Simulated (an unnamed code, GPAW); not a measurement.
# Dielectric function and optical constants of CsS3Br (model structure)

Wanted: where CsS3Br (model structure) starts to absorb, how strongly, and its refractive index. The structure is a model built here, which may or may not match a known phase. It was built so: All Cl replaced by Br and O replaced by S in the R3m structure of CsClO3. The cell is first relaxed with the unnamed code.

Method: DFT, PBE, plane-wave PAW (GPAW data sets), scalar-relativistic, RPA, optical limit, in GPAW 26.7.0.

## (1) Set-up

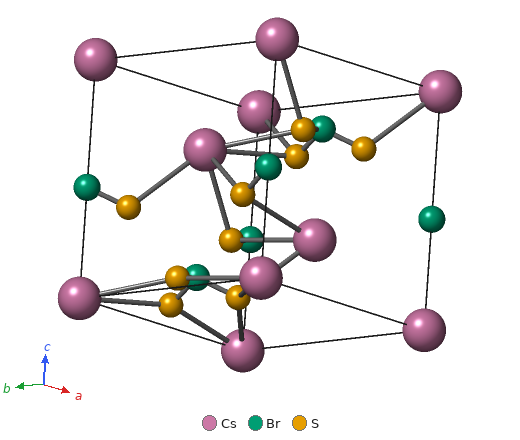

Start, viewed from a free direction; caesium pink, bromine teal, sulfur orange. This picture shows the conventional cell, with its axes. Bonds to atoms that aren't drawn are left out. Some periodic images of atoms are drawn too.

Structure file:

```cif
data_structure
_symmetry_space_group_name_H-M 'R3m:H'
_symmetry_Int_Tables_number 160
_cell_length_a 7.8588
_cell_length_b 7.8588
_cell_length_c 10.0975
_cell_angle_alpha 90.000
_cell_angle_beta 90.000
_cell_angle_gamma 120.000
_cell_volume 540.07
loop_
_atom_site_label
_atom_site_type_symbol
_atom_site_symmetry_multiplicity
_atom_site_Wyckoff_symbol
_atom_site_fract_x
_atom_site_fract_y
_atom_site_fract_z
_atom_site_occupancy
Cs1 Cs 3 a 0.00000 0.00000 0.00000 1
Br1 Br 3 a 0.33333 0.66667 0.13187 1
S1 S 9 b 0.08593 0.54297 0.06457 1
```

## (2) Relaxation

The structure was built or cut out here, so it is relaxed before any spectrum is computed.

This step: DFT, PBE, plane-wave PAW, default files, scalar-relativistic, relaxation (unnamed code).

Input file input.yaml:

```yaml
crystal:
  lattice:
    - [3.9293860281, 2.2686320811, 3.3658315]
    - [-3.9293860281, 2.2686320811, 3.3658315]
    - [0.0, -4.5372641622, 3.3658315]
  atoms:
    - { symbol: Cs, position: [0.0, 0.0, 0.0] }
    - { symbol: Br, position: [0.4652, 0.4652, 0.4652] }
    - { symbol: S, position: [0.1505, 0.5216, 0.5216] }
    - { symbol: S, position: [0.5216, 0.5216, 0.1505] }
    - { symbol: S, position: [0.5216, 0.1505, 0.5216] }
kpoints:
  mp_grid: { grid: [4, 4, 4] }
scf:
  occupations: { method: fermi_dirac, width: 0.05 }
hamiltonian:
  xc: pbe
output:
  forces: true
  stress: true
relax:
  f_tol: 0.02
  max_steps: 50
  cell: {}
```

Command:

```sh
dft run input.yaml --threads 1 --pin off --max-ram 4096MiB --backend cpu --events-out ev --progress --plain --runs-dir out
```

Numbers of over 12 decimals in the logs are rounded to 6 here.

Log:

```text
Engine: dft, aarch64-unknown-linux-gnu
Pseudopotentials: kind: paw
Pseudopotential: Cs, paw, valence charge 9, recommended cutoff 420 eV (normal), Cs.paw
Pseudopotential: Br, paw, valence charge 7, recommended cutoff 420 eV (normal), Br.paw
Pseudopotential: S, paw, valence charge 6, recommended cutoff 420 eV (normal), S.paw
Functional definition: PBE
  parameter kappa = 0.804
  parameter beta = 0.066725
  exchange = pbe_x(kappa = kappa, mu = beta*pi^2/3)
  correlation = pbe_c(beta = beta)
Crystal: 5 atoms, lattice volume = 180.025 Å³
Basis set: ecut = 420 eV, 3557 PW (Γ), exchange–correlation on 80×80×80 points (8 copies of the dense FFT grid, shifted against one another)
Bands: 22, of which v1, the nominal top of the filled ones, is band 17 counted from 1 (16 counted from 0)
Symmetry: 6 space group operations
Space group: R3m (ITA 160), of the structure as read, at distance tolerance 5.6e-5 Å
k-points: 13 of 64 (time reversal used)
Non-local potential: Cs, projectors of the file, l = 0: 3, l = 1: 2, l = 2: 2, l = 3: 2
Non-local potential: Br, projectors of the file, l = 0: 2, l = 1: 2, l = 2: 2
Non-local potential: S, projectors of the file, l = 0: 2, l = 1: 2, l = 2: 2
PAW form: soft (Blöchl's): semilocal exchange-correlation on the pseudo side does not see the compensation charge
PAW one-centre angular grid: Cs, 194 points (default); XC on 64 Gauss nodes
PAW one-centre angular grid: Br, 110 points (default); XC on 64 Gauss nodes
PAW one-centre angular grid: S, 110 points (default); XC on 64 Gauss nodes
Initial density: superposition of atomic densities (neutral atoms: chi_scale 0, normalization atom), corrected by the library's trained network
Initial wavefunctions: pseudopotential atomic-orbital guess
Functional: x = pbe(κ = 0.804, μ = 0.219515), c = pbe(β = 0.066725)
SCF iter   1: F=—  HF=-11153.343878 eV  |F-HF|=—  |Δ(HF+E_count)|=         —  Δρ=3.26e-3  dr2=2.45e-2  ethr=1.77e-3  ⟨swp⟩=8.5  Hψ=1975  notcnv=0
preconditioner: auto → Resta (q_TF=auto, 2.067 Å⁻¹)  ε∞=3.1  [insulator: Δε(μ)=2.577 eV  Ē_g=10.397 eV  σ=0.050 eV  W_gap=1.00  n_scr=26 (ndim 8)  ℏωp=15.2 eV  f_vac=0.078  D(μ)=0.00/eV (n_scr^D=0)  ε∞_Penn≈3.1]
SCF iter   2: F=—  HF=-11153.332392 eV  |F-HF|=—  |Δ(HF+E_count)|=   1.15e-2  Δρ=1.58e-3  dr2=4.93e-3  ethr=7.21e-5  ⟨swp⟩=2.0  Hψ=630  notcnv=0  defer=6
SCF iter   3: F=—  HF=-11153.332232 eV  |F-HF|=—  |Δ(HF+E_count)|=   1.60e-4  Δρ=6.98e-4  dr2=1.06e-3  ethr=1.45e-5  ⟨swp⟩=2.1  Hψ=495  notcnv=0  defer=6
SCF iter   4: F=—  HF=-11153.332834 eV  |F-HF|=—  |Δ(HF+E_count)|=   6.03e-4  Δρ=1.45e-4  dr2=6.71e-5  ethr=3.13e-6  ⟨swp⟩=2.0  Hψ=431  notcnv=0  defer=6
SCF iter   5: F=—  HF=-11153.333061 eV  |F-HF|=—  |Δ(HF+E_count)|=   2.27e-4  Δρ=3.35e-5  dr2=4.41e-6  ethr=1.97e-7  ⟨swp⟩=2.0  Hψ=443  notcnv=0  defer=6
SCF iter   6: F=—  HF=-11153.333065 eV  |F-HF|=—  |Δ(HF+E_count)|=   3.36e-6  Δρ=1.32e-5  dr2=5.24e-7  ethr=1.30e-8  ⟨swp⟩=2.0  Hψ=469  notcnv=0  defer=6
SCF iter   7: F=-11153.333065 eV  HF=-11153.333065 eV  |F-HF|=3.39e-8  |Δ(HF+E_count)|=   2.10e-7  Δρ=3.62e-6  dr2=3.35e-8  ethr=2.94e-10  ⟨swp⟩=6.0  Hψ=1257  notcnv=0
SCF 1 converged in 7 iterations: F = -11153.333065 eV  dr2 = 3.35e-8
  greatest PAW one-centre occupation: 0.925 electrons in one spin orbital (limit 2), on the Cs atom at site 0 (counted from 0), in its partial waves of l = 0
relax step   1: F+E_penalty+E_count = -11153.33306475 eV  Δ(F+E_penalty+E_count) = +0.000e0 eV  max|allowed force component| = 1.357e1 eV/Å  Δτ_max = 0.0000 Å  P = +21.085 GPa  Ω = 180.025 Å³  (7 SCF iters, dr2 threshold 1.00e-7 eV, accepted)
Crystal: 5 atoms, lattice volume = 184.776 Å³
Basis set: ecut = 420 eV, 3617 PW (Γ), exchange–correlation on 80×80×80 points (8 copies of the dense FFT grid, shifted against one another)
Initial density: handed on by an earlier stage of this run
Initial wavefunctions: those handed on with the density
iter 1 solved again at ethr=2.41e-3 eV; its pass at ethr=3.10e-3 eV (dr2=8.18e-1 eV) is discarded
SCF iter   1: F=—  HF=-11158.717515 eV  |F-HF|=—  |Δ(HF+E_count)|=         —  Δρ=1.88e-2  dr2=8.09e-1  ethr=2.41e-3  ⟨swp⟩=1.0  Hψ=2090  notcnv=0
preconditioner: auto → Resta (q_TF=auto, 2.058 Å⁻¹)  ε∞=3.7  [insulator: Δε(μ)=1.226 eV  Ē_g=9.187 eV  σ=0.050 eV  W_gap=1.00  n_scr=26 (ndim 8)  ℏωp=15.0 eV  f_vac=0.052  D(μ)=0.00/eV (n_scr^D=0)  ε∞_Penn≈3.7]
SCF iter   2: F=—  HF=-11158.485092 eV  |F-HF|=—  |Δ(HF+E_count)|=   2.32e-1  Δρ=7.75e-3  dr2=9.06e-2  ethr=2.38e-3  ⟨swp⟩=2.1  Hψ=410  notcnv=0
SCF iter   3: F=—  HF=-11158.462139 eV  |F-HF|=—  |Δ(HF+E_count)|=   2.30e-2  Δρ=1.97e-3  dr2=6.77e-3  ethr=2.66e-4  ⟨swp⟩=3.9  Hψ=677  notcnv=0  defer=5
SCF iter   4: F=—  HF=-11158.461749 eV  |F-HF|=—  |Δ(HF+E_count)|=   3.90e-4  Δρ=4.70e-4  dr2=6.72e-4  ethr=1.99e-5  ⟨swp⟩=2.5  Hψ=467  notcnv=0  defer=5
SCF iter   5: F=—  HF=-11158.461867 eV  |F-HF|=—  |Δ(HF+E_count)|=   1.18e-4  Δρ=1.29e-4  dr2=6.76e-5  ethr=1.98e-6  ⟨swp⟩=2.6  Hψ=506  notcnv=0  defer=5
SCF iter   6: F=—  HF=-11158.461822 eV  |F-HF|=—  |Δ(HF+E_count)|=   4.50e-5  Δρ=3.57e-5  dr2=4.07e-6  ethr=1.99e-7  ⟨swp⟩=2.2  Hψ=407  notcnv=0  defer=5
SCF iter   7: F=-11158.461826 eV  HF=-11158.461826 eV  |F-HF|=2.53e-7  |Δ(HF+E_count)|=   3.63e-6  Δρ=9.22e-6  dr2=2.34e-7  ethr=1.47e-9  ⟨swp⟩=5.7  Hψ=1228  notcnv=0
SCF 2 converged in 7 iterations: F = -11158.461826 eV  dr2 = 2.34e-7
relax step   2: F+E_penalty+E_count = -11158.46182599 eV  Δ(F+E_penalty+E_count) = -5.129e0 eV  max|allowed force component| = 2.245e0 eV/Å  Δτ_max = 0.1930 Å  P = +3.610 GPa  Ω = 184.776 Å³  energy of the carried Pulay correction = -1.595e-4 eV  (7 SCF iters, dr2 threshold 5.00e-7 eV, accepted)
Crystal: 5 atoms, lattice volume = 188.444 Å³
Basis set: ecut = 420 eV, 3683 PW (Γ), exchange–correlation on 80×80×80 points (8 copies of the dense FFT grid, shifted against one another)
iter 1 solved again at ethr=1.72e-3 eV; its pass at ethr=3.10e-3 eV (dr2=5.85e-1 eV) is discarded
SCF iter   1: F=—  HF=-11158.997736 eV  |F-HF|=—  |Δ(HF+E_count)|=         —  Δρ=1.62e-2  dr2=5.86e-1  ethr=1.72e-3  ⟨swp⟩=1.0  Hψ=1838  notcnv=0
preconditioner: auto → Resta (q_TF=auto, 2.051 Å⁻¹)  ε∞=3.7  [insulator: Δε(μ)=0.864 eV  Ē_g=8.943 eV  σ=0.050 eV  W_gap=1.00  n_scr=26 (ndim 8)  ℏωp=14.8 eV  f_vac=0.040  D(μ)=0.00/eV (n_scr^D=0)  ε∞_Penn≈3.7]
SCF iter   2: F=—  HF=-11158.827666 eV  |F-HF|=—  |Δ(HF+E_count)|=   1.70e-1  Δρ=7.31e-3  dr2=1.20e-1  ethr=1.72e-3  ⟨swp⟩=2.0  Hψ=416  notcnv=0
SCF iter   3: F=—  HF=-11158.786306 eV  |F-HF|=—  |Δ(HF+E_count)|=   4.14e-2  Δρ=1.26e-3  dr2=5.54e-3  ethr=3.52e-4  ⟨swp⟩=2.5  Hψ=552  notcnv=0
[...]
relax step  17: F+E_penalty+E_count = -11161.41134409 eV  Δ(F+E_penalty+E_count) = -4.536e-1 eV  max|allowed force component| = 6.616e-1 eV/Å  Δτ_max = 0.0365 Å  P = +0.066 GPa  Ω = 194.794 Å³  energy of the carried Pulay correction = -4.826e-4 eV  (7 SCF iters, dr2 threshold 5.00e-7 eV, accepted)
relax step  18: F+E_penalty+E_count = -11161.52262767 eV  Δ(F+E_penalty+E_count) = -1.113e-1 eV  max|allowed force component| = 8.707e-1 eV/Å  Δτ_max = 0.1112 Å  P = +1.076 GPa  Ω = 201.807 Å³  energy of the carried Pulay correction = -6.988e-4 eV  (7 SCF iters, dr2 threshold 5.00e-7 eV, accepted)
relax step  19: F+E_penalty+E_count = -11161.63100736 eV  Δ(F+E_penalty+E_count) = -1.084e-1 eV  max|allowed force component| = 3.644e-1 eV/Å  Δτ_max = 0.2000 Å  P = +0.314 GPa  Ω = 204.370 Å³  energy of the carried Pulay correction = -7.759e-4 eV  (7 SCF iters, dr2 threshold 5.00e-7 eV, accepted)
relax step  20: F+E_penalty+E_count = -11161.70111903 eV  Δ(F+E_penalty+E_count) = -7.011e-2 eV  max|allowed force component| = 1.530e-1 eV/Å  Δτ_max = 0.2000 Å  P = +0.110 GPa  Ω = 199.172 Å³  energy of the carried Pulay correction = -6.185e-4 eV  (7 SCF iters, dr2 threshold 5.00e-7 eV, accepted)
relax step  21: F+E_penalty+E_count = -11161.75736621 eV  Δ(F+E_penalty+E_count) = -5.625e-2 eV  max|allowed force component| = 1.401e-1 eV/Å  Δτ_max = 0.1947 Å  P = -0.171 GPa  Ω = 196.482 Å³  energy of the carried Pulay correction = -5.354e-4 eV  (6 SCF iters, dr2 threshold 5.00e-7 eV, accepted)
relax step  22: F+E_penalty+E_count = -11161.81530521 eV  Δ(F+E_penalty+E_count) = -5.794e-2 eV  max|allowed force component| = 1.276e-1 eV/Å  Δτ_max = 0.1948 Å  P = -0.201 GPa  Ω = 192.645 Å³  energy of the carried Pulay correction = -4.148e-4 eV  (6 SCF iters, dr2 threshold 5.00e-7 eV, accepted)
relax step  23: F+E_penalty+E_count = -11161.82361165 eV  Δ(F+E_penalty+E_count) = -8.306e-3 eV  max|allowed force component| = 2.717e-1 eV/Å  Δτ_max = 0.1919 Å  P = +0.211 GPa  Ω = 186.873 Å³  energy of the carried Pulay correction = -2.286e-4 eV  (6 SCF iters, dr2 threshold 5.00e-7 eV, accepted)
relax step  24: F+E_penalty+E_count = -11161.84028395 eV  Δ(F+E_penalty+E_count) = -1.667e-2 eV  max|allowed force component| = 5.171e-2 eV/Å  Δτ_max = 0.1516 Å  P = -0.064 GPa  Ω = 189.977 Å³  energy of the carried Pulay correction = -3.295e-4 eV  (6 SCF iters, dr2 threshold 5.00e-7 eV, accepted)
relax step  25: F+E_penalty+E_count = -11161.84780721 eV  Δ(F+E_penalty+E_count) = -7.523e-3 eV  max|allowed force component| = 1.059e-1 eV/Å  Δτ_max = 0.0261 Å  P = -0.172 GPa  Ω = 188.591 Å³  energy of the carried Pulay correction = -2.846e-4 eV  (5 SCF iters, dr2 threshold 5.00e-7 eV, accepted)
relax step  26: F+E_penalty+E_count = -11161.85178485 eV  Δ(F+E_penalty+E_count) = -3.978e-3 eV  max|allowed force component| = 9.837e-2 eV/Å  Δτ_max = 0.0818 Å  P = +0.106 GPa  Ω = 185.395 Å³  energy of the carried Pulay correction = -1.800e-4 eV  (6 SCF iters, dr2 threshold 5.00e-7 eV, accepted)
relax step  27: F+E_penalty+E_count = -11161.85567554 eV  Δ(F+E_penalty+E_count) = -3.891e-3 eV  max|allowed force component| = 8.954e-3 eV/Å  Δτ_max = 0.0506 Å  P = +0.023 GPa  Ω = 185.080 Å³  energy of the carried Pulay correction = -1.696e-4 eV  (5 SCF iters, dr2 threshold 5.00e-7 eV, accepted)
relax step  28: F+E_penalty+E_count = -11161.85578526 eV  Δ(F+E_penalty+E_count) = -1.097e-4 eV  max|allowed force component| = 2.395e-3 eV/Å  Δτ_max = 0.0090 Å  P = +0.015 GPa  Ω = 185.147 Å³  energy of the carried Pulay correction = -1.718e-4 eV  (7 SCF iters, accepted)
Initial wavefunctions: pseudopotential atomic-orbital guess (no wavefunctions were taken with the density)
iter 1 solved again at ethr=3.44e-7 eV; its pass at ethr=3.10e-3 eV (dr2=1.17e-4 eV) is discarded
SCF iter   1: F=—  HF=-11161.856179 eV  |F-HF|=—  |Δ(HF+E_count)|=         —  Δρ=5.00e-5  dr2=4.54e-7  ethr=3.44e-7  ⟨swp⟩=3.1  Hψ=2525  notcnv=0
preconditioner: auto → Resta (q_TF=auto, 2.057 Å⁻¹)  ε∞=3.8  [insulator: Δε(μ)=1.568 eV  Ē_g=8.857 eV  σ=0.050 eV  W_gap=1.00  n_scr=26 (ndim 8)  ℏωp=14.9 eV  f_vac=0.060  D(μ)=0.00/eV (n_scr^D=0)  ε∞_Penn≈3.8]
SCF iter   2: F=—  HF=-11161.856432 eV  |F-HF|=—  |Δ(HF+E_count)|=   2.54e-4  Δρ=2.64e-5  dr2=1.27e-7  ethr=1.33e-9  ⟨swp⟩=2.2  Hψ=508  notcnv=0
SCF iter   3: F=—  HF=-11161.856434 eV  |F-HF|=—  |Δ(HF+E_count)|=   2.01e-6  Δρ=1.80e-6  dr2=4.39e-9  ethr=3.72e-10  ⟨swp⟩=2.0  Hψ=498  notcnv=0
SCF iter   4: F=—  HF=-11161.856434 eV  |F-HF|=—  |Δ(HF+E_count)|=  9.68e-10  Δρ=5.88e-7  dr2=4.59e-10  ethr=1.29e-11  ⟨swp⟩=2.5  Hψ=509  notcnv=0
SCF iter   5: F=-11161.856434 eV  HF=-11161.856434 eV  |F-HF|=5.46e-12  |Δ(HF+E_count)|=  6.18e-11  Δρ=1.16e-7  dr2=2.65e-11  ethr=1.00e-12  ⟨swp⟩=5.3  Hψ=1213  notcnv=0
SCF 29 converged in 5 iterations: F = -11161.856434 eV  dr2 = 2.65e-11
relax step  29: F+E_penalty+E_count = -11161.85643415 eV  Δ(F+E_penalty+E_count) = -6.489e-4 eV  max|allowed force component| = 2.397e-3 eV/Å  Δτ_max = 0.0000 Å  P = +0.021 GPa  Ω = 185.147 Å³  stress off target by 3.50e-2 GPa  SCF on the basis re-selected at this cell (its energy is not comparable with the rows above)  (5 SCF iters)
basis re-selected at this cell: Δ(F+E_penalty+E_count) = -6.489e-4 eV, ΔP = +0.006 GPa vs the last step (what re-selecting the basis moved, of the pressure what is left beyond the Pulay correction that the steps carried, after the strain that the cell walked since its last selection, with what the two solves' SCF thresholds leave and, on support functions, any second-order correction that the steps lacked; it is no m [...]
SCF converged after 5 iterations
Free energy (F): -11161.856434 eV
Harris-Foulkes:  -11161.856434 eV  (|F-HF|=5.46e-12)
Internal energy: -11161.856434 eV  (E = F + TS)
E sigma→0 (E₀):  -11161.856434 eV
Entropy (-TS):   -0.000000 eV (-0.000 meV/atom)
Fermi energy:    2.831862 eV
--- Per-component energies (eV) ---
  E_band       = -158.897437
  E_kinetic    = 590.607811
  E_local      = -1138.894913  (includes V_loc(G=0)·N_el)
  E_nonlocal   = 187.552729
  E_hartree    = 368.685283
  E_xc         = -727.346667
  E_vxc        = -488.358250  (∫ρ·V_xc dr)
  E_paw        = -9113.972296  (= ΣΔE_a)
  E_vpaw       = -47.175400  (= ΣTr[D̂ρ^β])
  E_aug_tail   = 0.000003  (compensation charges beyond the density's cutoff)
  E_ewald      = -1328.488385
  E_smearing   = -0.000000  (= −TS)
  E_closure    = 0.000000  (closes the sum)
  Σ components = -11161.856434   (vs F -11161.856434, Δ=0.00e0)
--- Forces (eV/Å), atoms counted from 1 ---
  atom   1  Cs     0.00000000    -0.00000000     0.00239664
  atom   2  Br    -0.00000000     0.00000000     0.00134352
  atom   3  S     -0.00024677    -0.00014247    -0.00124674
  atom   4  S      0.00000000     0.00028494    -0.00124674
  atom   5  S      0.00024677    -0.00014247    -0.00124674
  max |Σ_I F_I| component: 7.05e-8 eV/Å
--- Stress (GPa, compression-positive) ---
        0.014645      -0.000000       0.000000
       -0.000000       0.014645       0.000000
       -0.000000       0.000000       0.035005
  P = ⅓ Tr σ = 0.0214 GPa (0.214 kbar)
--- Relaxed structure (28 steps of the walk, 28 accepted, 1 SCFs on fresh bases) ---
  F+E_penalty+E_count = -11161.85643415 eV   max|allowed force component| = 2.397e-3 eV/Å   (the final SCF, on the basis selected at the relaxed cell)
  cell:  # Å, volume = 185.1468 Å³
    - [3.804426, 2.196486, 3.692728]
    - [-3.804426, 2.196486, 3.692728]
    - [2.818522912480332e-17, -4.392972, 3.692728]
  atoms:
    - { symbol: Cs, position: [0.052191, 0.052191, 0.052191] }
    - { symbol: Br, position: [0.372822, 0.372822, 0.372822] }
    - { symbol: S, position: [-0.069000, 0.651444, 0.651444] }
    - { symbol: S, position: [0.651444, 0.651444, -0.069000] }
    - { symbol: S, position: [0.651444, -0.069000, 0.651444] }
```

Wall time 1.8 min (1 thread of Arm Neoverse V2, shared host); peak memory 0.38 GiB.

The steps of the relaxation (22 of 29):

| step | energy less that of the first step (eV) | largest force component (eV/Å) | pressure (GPa) | volume (Å³) |
| --- | --- | --- | --- | --- |
| 1 | 0.0000 | 13.5729 | 21.08 | 180.02 |
| 2 | -5.1288 | 2.2449 | 3.61 | 184.78 |
| 4 | -5.5976 | 0.8129 | 0.51 | 187.35 |
| 5 | -5.7096 | 0.1042 | -0.21 | 178.59 |
| 6 | -5.7502 | 0.0907 | 0.17 | 167.24 |
| 8 | -5.7649 | 0.0868 | 0.11 | 166.09 |
| 9 | -5.7697 | 0.0522 | 0.15 | 166.50 |
| 10 | -5.7772 | 0.0189 | 0.06 | 169.37 |
| 12 | -5.8096 | 0.1920 | 0.27 | 173.14 |
| 13 | -5.8304 | 0.3280 | 0.60 | 172.65 |
| 14 | -6.1207 | 1.5912 | 0.99 | 173.21 |
| 16 | -7.6247 | 0.9045 | 4.70 | 175.25 |
| 17 | -8.0783 | 0.6616 | 0.07 | 194.79 |
| 18 | -8.1896 | 0.8707 | 1.08 | 201.81 |
| 20 | -8.3681 | 0.1530 | 0.11 | 199.17 |
| 21 | -8.4243 | 0.1401 | -0.17 | 196.48 |
| 22 | -8.4822 | 0.1277 | -0.20 | 192.64 |
| 24 | -8.5072 | 0.0517 | -0.06 | 189.98 |
| 25 | -8.5147 | 0.1059 | -0.17 | 188.59 |
| 26 | -8.5187 | 0.0984 | 0.11 | 185.39 |
| 28 | -8.5227 | 0.0024 | 0.02 | 185.15 |
| 29* | -8.5234 | 0.0024 | 0.02 | 185.15 |

Relaxation steps marked * repeat the geometry before them on a plane-wave basis chosen anew for their cell, so energy and pressure can jump there. Other such steps can lie between the rows shown.

Forces are held to the 6 operations that the run works with; a distortion that breaks them can't arise in this run.

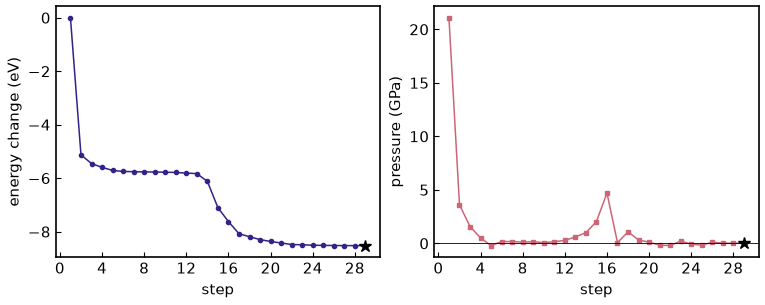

Energy and pressure along the relaxation. Stars mark steps on a basis chosen anew.

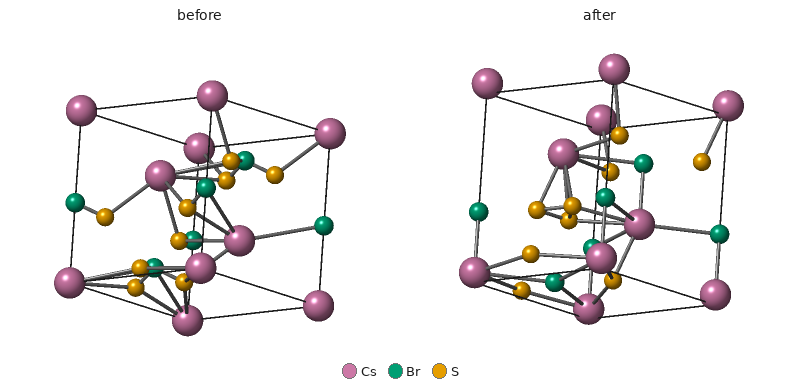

The structure before and after the relaxation, drawn at the same scale. Bonds to atoms that aren't drawn are left out.

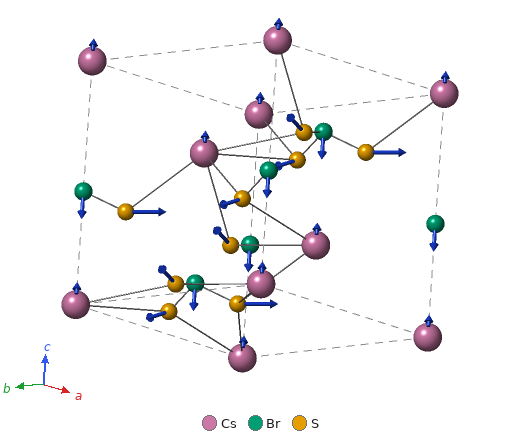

Displacements in the relaxation, scaled, measured against the changing cell; the longest in the cell stands for 1.54 Å. Bonds to atoms that aren't drawn are left out. Some periodic images of atoms are drawn too.

| conventional cell, symmetrised | before | after | change |
| --- | --- | --- | --- |
| a (Å) | 7.859 | 7.609 | -3.2 % |
| b (Å) | 7.859 | 7.609 | -3.2 % |
| c (Å) | 10.097 | 11.078 | +9.7 % |
| volume (Å³/atom) | 36.00 | 37.03 | +2.8 % |

The atoms that moved most (Å, as changes of fractional coordinates times the final cell):

| atom | dx | dy | dz | length |
| --- | --- | --- | --- | --- |
| S5 | 1.329 | -0.767 | 0.148 | 1.542 |
| S4 | 0.000 | 1.535 | 0.148 | 1.542 |
| S3 | -1.329 | -0.767 | 0.148 | 1.542 |
| Br2 | 0.000 | 0.000 | -1.023 | 1.023 |
| Cs1 | 0.000 | 0.000 | 0.578 | 0.578 |

Final coordinates:

```
Cs Br S
1.0
     3.80443    2.19649    3.69273
    -3.80443    2.19649    3.69273
     0.00000   -4.39297    3.69273
Cs Br S
1 1 3
Direct
  0.05219 0.05219 0.05219
  0.37282 0.37282 0.37282
  0.93100 0.65144 0.65144
  0.65144 0.65144 0.93100
  0.65144 0.93100 0.65144
```

The relaxation ends with a largest force component of 0.0024 eV/Å and a pressure of 0.02 GPa.

[end of part 1 of 2]

[Machine, clock and banner lines and Python warnings are left out of the logs.]

[Logs are printed without paths, hosts, clocks, repeated set-up lines and the standing remarks that a program may print on its own settings, such as how far it seeks lower states.]

[Hosts, paths, dates, database ids (printed as entryN), source tags and the programs' standing remarks are cut or masked in the printed files.]
